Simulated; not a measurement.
Below: the site moment of GdNiSn3, space group I4mm.

Level of theory: PBE with U = 6 eV on Gd f; plane-wave spin-polarised DFT, collinear, default PAW files, self-consistent single point. Run with cutoff 420 eV, 5×10×10 k-mesh, Fermi-Dirac occupations, smearing width 0.1 eV, search for lower states off, initial order antiferro q=(1/2,1/2,1/2) +--+, supercell matrix ([2, 0, 0], [1, 1, 0], [1, 0, 1]), start orbitals atoms, starting moments 7 -7 -1 1 0 0 0 0 0 0 μB. The program's warnings: filled band counts differ across k points. Functional: PBE with U = 6 eV on Gd f. The state is antiferromagnetic and need not be the lowest. The program's own search for lower states was off in the run that this rests on. The 4f shell is half filled, so it carries no orbital moment to first order.

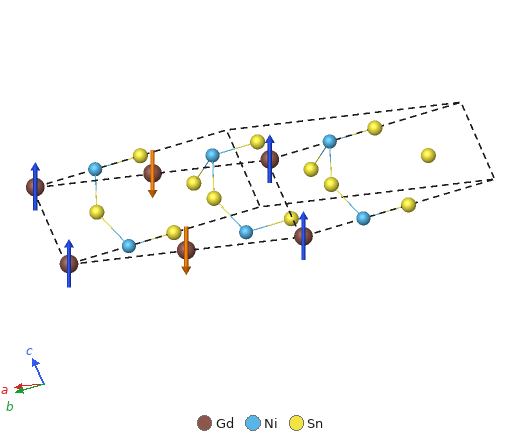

Site moment as arrows, the longest 7.16 μB. Up and down stand for the sign. Arrows give size and sign along the axis of quantisation, drawn up and down the page. The two directions have two colours. Bonds to atoms that aren't drawn are left out. Some periodic images of atoms are drawn too.

**Question.** Read off the main features.

Of the site moment by atom, the largest in size is 7.16 μB, on Gd1. By Hund's rule a half-filled 4f shell holds seven parallel spins, so Gd carries about 7 μB. Opposed moments of equal size cancel, so the cell has no net moment. Symmetry leaves 4 kinds of site among the 10 atoms, and equivalent atoms carry values of equal size.

Cost of the run (SCF, PBE+U, spin-polarised, GdNiSn3, 10 atoms, k-mesh 5×10×10, cutoff 420 eV): 2.3 min of wall time on 2 threads of Arm Neoverse V2, shared host.

[Hosts, paths, dates, database ids (printed as entryN), source tags and the programs' standing remarks are cut or masked in the printed files.]

[Where a cell is said to come from a database of computed structures, the database is the Materials Project.]
